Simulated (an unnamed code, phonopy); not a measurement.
## ZrB2: highest at Gamma without the LO-TO term against volume, fitted and tested on a withheld row

System: ZrB2, 1 Zr and 2 B in the cell, space group P6/mmm. From the study “Grüneisen parameters and expansion of ZrB2 (P6/mmm)”.

Method: DFT PBEsol, scalar-relativistic, plane waves, PAW; PAW set soft_1 (unnamed code). Settings shared by all rows: cutoff 420 eV. The q-mesh is coarse, and the expansion can converge slowly with it.

Computed values, one withheld:

```csv
volume (Å³/atom),highest at Gamma without the LO-TO term (cm⁻¹)
9.7746,821.89
9.9257,804.47
10.077,787.48
10.228,?
10.379,754.74
10.581,733.76
```

**Question.** What highest at Gamma without the LO-TO term should the row at volume = 10.228 Å³/atom hold? Fit a suitable law to the other rows.

**Law.** A mode with a constant Grüneisen parameter γ obeys ln ω = const − γ ln V, a straight line in u = ln(V/10.228). In symbols, ln ω = c0 + c1 u, with highest at Gamma without the LO-TO term in cm⁻¹.

**Fit.** Least squares on 5 rows: the means are -0.0083262 for u and 6.65904 for ln ω; the sums about the means are Sxx = 0.00419668 and Sxy = -0.0060059. So c1 = Sxy/Sxx = -1.4311 and c0 = 6.65904 − c1 × (-0.0083262) = 6.64712.

```csv
volume (Å³/atom),u,ln ω,computed,fit,computed − fit
9.7746,-0.045342,6.7116,821.89,822.221,-0.331
9.9257,-0.030002,6.6902,804.47,804.367,0.103
10.077,-0.014873,6.6688,787.48,787.139,0.341
10.379,0.014655,6.6264,754.74,754.569,0.171
10.581,0.033931,6.5982,733.76,734.038,-0.278
```

The slope gives γ = −c1 = 1.43: the frequency falls as the cell expands.

**Prediction.** At volume = 10.228 Å³/atom, u = 0, the fit gives ln ω = 6.6471, so the law predicts 770.562 cm⁻¹. The computed value is 770.91 cm⁻¹, 0.348 above the prediction (under 0.1 % of it). The row lies between fitted rows, so this is an interpolation.

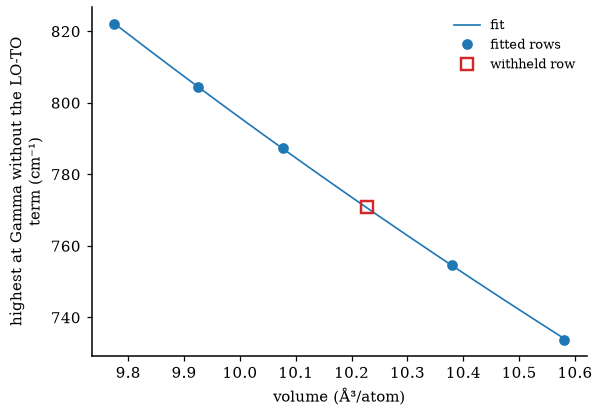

The rows, the fitted law and the withheld row.

Wall times in the study that this comes from, which may hold more runs than are used here (unnamed code, PBEsol, ZrB2, 3 atoms, cutoff 420 eV), all on 1 × NVIDIA GB200 (shared by up to 2 runs) with 18 threads of Arm Neoverse V2, shared host:

| run | k-mesh | q-mesh | runs | wall time |
| --- | --- | --- | --- | --- |
| SCF | 6×6×6 | – | 1 | 0.77 s |
| cell relaxation | 15×15×12 | – | 7 | 2.6 to 4.2 s each |
| DFPT phonons | 15×15×12 | 3×3×4 | 6 | 4.9 to 5.8 s each |

[Logs are printed without paths, hosts, clocks, repeated set-up lines and the standing remarks that a program may print on its own settings, such as how far it seeks lower states.]

[Hosts, paths, dates, database ids (printed as entryN), source tags and the programs' standing remarks are cut or masked in the printed files.]

[A step with changed settings may run another functional than the one named; its input shows which.]
